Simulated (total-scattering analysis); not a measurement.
# Structure factor of glassy 52SiO₂–11Cr₂O₃–37CaO (mol %)

Glassy 52SiO₂–11Cr₂O₃–37CaO (mol %) at 300 K, in a periodic box of 898 atoms; classical molecular dynamics, Morse and Coulomb pair potential with partial charges (Pedone, Malavasi, Menziani, Cormack and Segre, J. Phys. Chem. B 110, 11780 (2006)). The density is 3.09 g/cm³. All curves are averages over 8.0 ps. How it was made: 898 atoms placed at random at 2.89 g/cm³, melted at 4000 K for 8 ps, cooled at 200 K/ps. So fast a quench leaves no time for crystals.

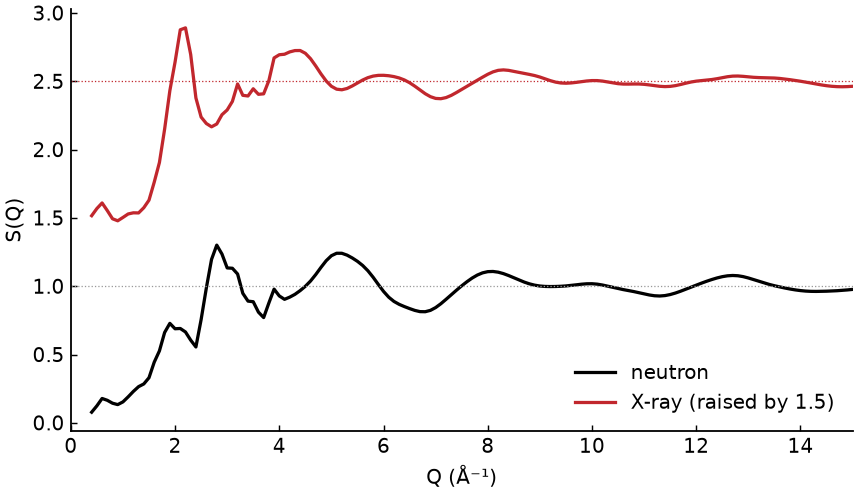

The X-ray curve is highest at Q = 2.16 Å⁻¹ (S ≈ 1.4), the neutron curve at 2.80 Å⁻¹ (S ≈ 1.3). The two differ because they weigh the pairs of atoms differently: Ca–Si counts for 10 % with X-rays (at Q = 0, by the numbers of electrons) and 3 % with neutrons, O–O for 17 % and 47 %. The first clear peak of the X-ray curve, at 2.16 Å⁻¹, stands for a repeat length of 2π/Q = 2.91 Å.

Unless a measurement is named, the values are calculated.

Run time: 1.8 min on 1 thread of Arm Neoverse V1, shared host (LAMMPS, dynamics of 20857 steps in all, Ca59Cr34Si82O274, 898 atoms).
